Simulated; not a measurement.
# Y (P6_3/mmc, 2 atoms in the cell): energy less the reference against volume, fitted and tested on a withheld row

System: Y (P6_3/mmc, 2 atoms in the cell), 2 Y in the cell. From the study “Phonons of Y (P6_3/mmc, 2 atoms in the cell) against volume”.

Method: DFT PBEsol, scalar-relativistic, plane waves, PAW; PAW set soft_1. Settings shared by all rows: cutoff 420 eV, 15×15×8 k-mesh. The PAW files were made for PBE; the program adapts parts of them to the functional of the run, but their partial waves stay those of PBE, an approximation that was not tested in this session. Only the zone centre was solved, so an instability at another wavevector cannot show here.

Each row is one cell with its response, relaxed at fixed volume as far as symmetry leaves anything free; energies are extrapolated to zero smearing, and E0 is that at rest; shape and atoms are relaxed in each cell where symmetry leaves them free; all runs use 15×15×8 k points and Methfessel-Paxton smearing of 0.2 eV.

The table, with one value held back:

```
volume (Å³/atom)  energy less the reference (meV/atom)
          28.169                                 47.05
          28.795                                 29.30
          29.421                                 16.05
          30.047                                  6.94
          30.673                                  1.67
          30.986                                  0.40
          31.299                                  0.00
          31.925                                  1.65
          32.551                                  6.39
          33.177                                     ?
```

Q: Fit the rows given and predict the energy less the reference at volume = 33.177 Å³/atom.

**Law.** Energy against volume follows the Birch–Murnaghan form, which is a polynomial in the Eulerian strain: third order, a cubic in t = (V/30.986)^(−2/3) − 1. In symbols, E = c0 + c1 t + c2 t² + c3 t³, with energy less the reference in meV/atom.

**Fit.** Least squares on 9 rows gives c0 = 0.40495, c1 = 123.568, c2 = 9356.06 and c3 = -6140.41.

```
volume (Å³/atom)          t  computed     fit  computed − fit
          28.169   0.065605     47.05  47.046           0.004
          28.795   0.050104     29.30  29.311          -0.011
          29.421   0.035155     16.05  16.045           0.005
          30.047   0.020727      6.94   6.931           0.009
          30.673  0.0067914      1.67   1.674          -0.004
          30.986          0      0.40   0.405          -0.005
          31.299  -0.006678      0.00  -0.001           0.001
          31.925  -0.019706      1.65   1.650           0.000
          32.551  -0.032315      6.39   6.389           0.001
```

The slope vanishes at t = -0.006561, so the minimum lies at V = 30.986 × (1 + t)^(−3/2) = 31.29 Å³/atom. There B = V d²E/dV² = (4/9)(1 + t)² (d²E/dt²) / V = 42.6 GPa.

**Prediction.** At volume = 33.177 Å³/atom, t = -0.044526, so the law predicts 13.994 meV/atom. The computed value is 14.00 meV/atom, within one unit of its last digit of the prediction. The row lies beyond the fitted rows, so this is an extrapolation. The miss is of the size of the rounding of the printed values.

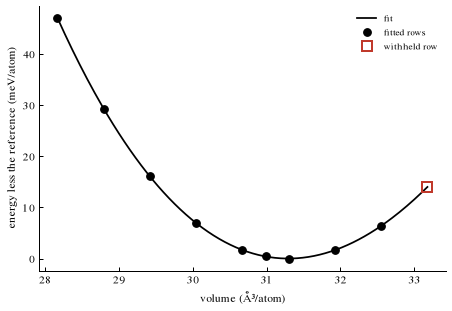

The rows, the fitted law and the withheld row.

Wall times in the study that this comes from, which may hold more runs than are used here (PBEsol, Y, 2 atoms, k-mesh 15×15×8, cutoff 420 eV), all on 4 threads of Intel Xeon Platinum 8581C at 2.30GHz (Emerald Rapids), shared host:

| run | runs | wall time |
| --- | --- | --- |
| cell relaxation | 11 | 2.2 to 4.2 s each |
| DFPT phonons | 10 | 10 to 13 s each |

[Logs are printed without paths, hosts, clocks, repeated set-up lines and the standing remarks that a program may print on its own settings, such as how far it seeks lower states.]

[Hosts, paths, dates, database ids (printed as entryN), source tags and the programs' standing remarks are cut or masked in the printed files.]
